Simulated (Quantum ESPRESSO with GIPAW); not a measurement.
# Strain and magnetic shielding in AlN

AlN in the cubic space group Fm3̄m. Shieldings were computed by the GIPAW method with PBEsol in Quantum ESPRESSO, with the atoms kept at their places relative to the cell. The cell was strained equally along all axes, from −2.0 to 2.0 %. Lines are parabolas through the points.

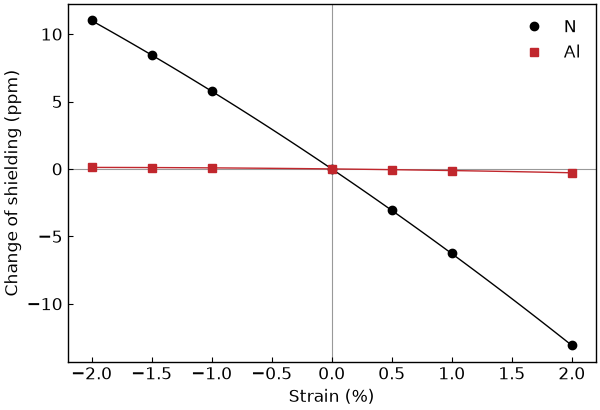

| strain (%) | mean bond at N (Å) | N (ppm) | Al (ppm) |
| --- | --- | --- | --- |
| −2.0 | 1.938 | 143.9 | 563.1 |
| −1.5 | 1.948 | 141.4 | 563.1 |
| −1.0 | 1.958 | 138.7 | 563.1 |
| 0.0 | 1.978 | 132.9 | 563.0 |
| 0.5 | 1.988 | 129.9 | 562.9 |
| 1.0 | 1.998 | 126.7 | 562.9 |
| 2.0 | 2.018 | 119.8 | 562.7 |

N moves more, by −6.0 ppm for 1 % of strain near zero. Its mean bond grows from 1.938 to 2.018 Å over the series, so a bond longer by 0.01 Å goes with −3.03 ppm of shielding. Less shielding means a higher shift, so its line moves to the left in the spectrum as the crystal is stretched. Zero strain is the given cell, which needn't be this functional's own rest cell. A first run gave the cell a pressure of 21 GPa, so it stands for a compressed form.

Wall times in the study that this comes from, which may hold more runs than are used here (PBEsol, AlN, 2 atoms, k-mesh 8×8×8, cutoff 55 Ry), all on 4 MPI ranks of Arm Neoverse V2, shared host:

| program | run | runs | wall time |
| --- | --- | --- | --- |
| Quantum ESPRESSO's pw.x | SCF | 7 | 3.1 to 4.8 s each |
| Quantum ESPRESSO's gipaw.x | NMR shieldings | 7 | 8.6 to 11 s each |

Each time is that of one step. Some steps read the files of earlier runs, which need not all be listed here.

[This study's Quantum ESPRESSO runs used a patched development version (8.0dev).]
